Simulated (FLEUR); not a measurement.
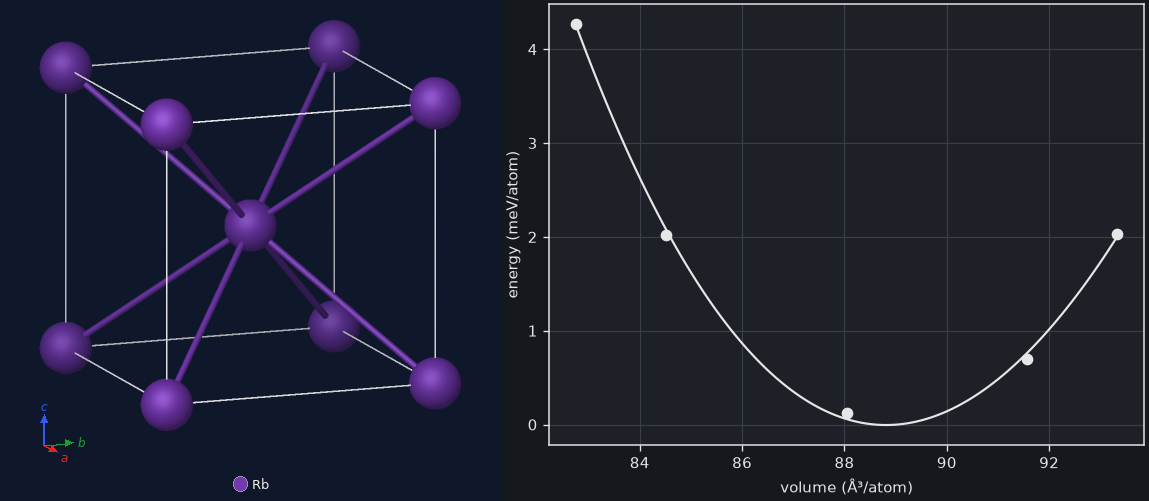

Plotted: energy against volume for Rb, space group Im-3m (No. 229). The conventional cell is drawn beside the plot.

Structure:
```xyz
1
Lattice="-2.8025 2.8025 2.8025 2.8025 -2.8025 2.8025 2.8025 2.8025 -2.8025" Properties=species:S:1:pos:R:3 pbc="T T T"
Rb    0.0000    0.0000    0.0000
```

How it was computed, with FLEUR MaX-R8.1 (later development tree): all-electron LAPW DFT, no spin polarisation; energies at scaled volumes of the given cell, shape and fractions fixed, counted from the fit's minimum, third-order Birch-Murnaghan fit. Level: AM05.

- k mesh: 7×7×7
- occupations: Fermi–Dirac
- smearing width: 0.05 eV
- potentials: all electron
- program settings: basis FLAPW, kmax 4.1 1/bohr

> Give the fitted equation-of-state parameters.

A third-order Birch–Murnaghan fit gives V0 = 88.81 Å³/atom, B0 = 3 GPa and B′ = 3.1.

The computed values:

| volume (Å³/atom) | energy (meV/atom) |
| --- | --- |
| 82.76 | 4.27 |
| 84.52 | 2.02 |
| 88.04 | 0.12 |
| 91.57 | 0.70 |
| 93.33 | 2.03 |
